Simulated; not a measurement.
# The crystal structure of LuP₃O₉

LuP₃O₉ (space group P2₁/m, No. 11), with a = 6.939 Å, b = 9.665 Å, c = 10.895 Å and β = 91.9°. Cell and atoms were relaxed with PBEsol.

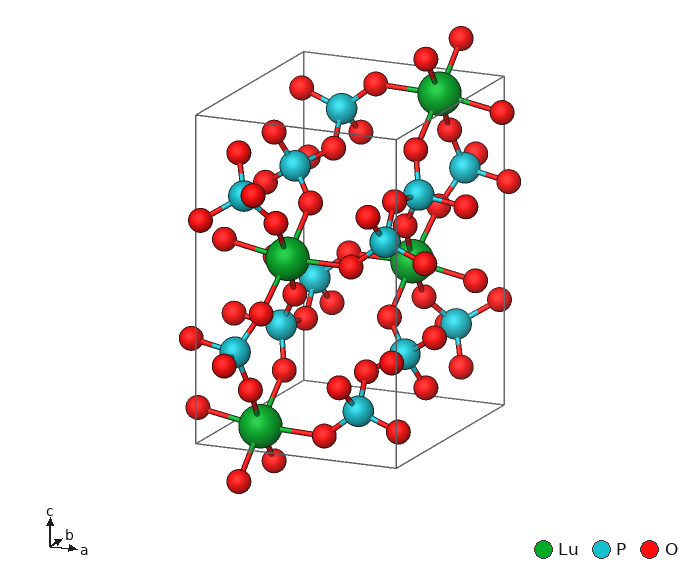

Thin lines mark the conventional cell. Atoms beyond the cell are drawn where they complete the neighbours of those inside.

Each Lu has six O neighbours, 2.17–2.24 Å away, at the corners of an octahedron. Around each P lie four O, at the corners of a distorted tetrahedron, 1.49–1.61 Å away. No two LuO₆ octahedra have an atom in common. The PO₄ tetrahedra share corners with one another. Taken together, the bonds run through the whole crystal in three dimensions.

With 4 formula units in a cell of 730.3 Å³ the density is 3.75 g/cm³. The structure is taken as given: this run doesn't tell whether it is the form that the compound takes at room conditions.

Measured cost: 3 min on 4 threads of AMD EPYC 9R45 (Zen 5), shared host (cell relaxation, PBEsol, LuP3O9, 52 atoms, k-mesh 4×3×3, cutoff 420 eV).
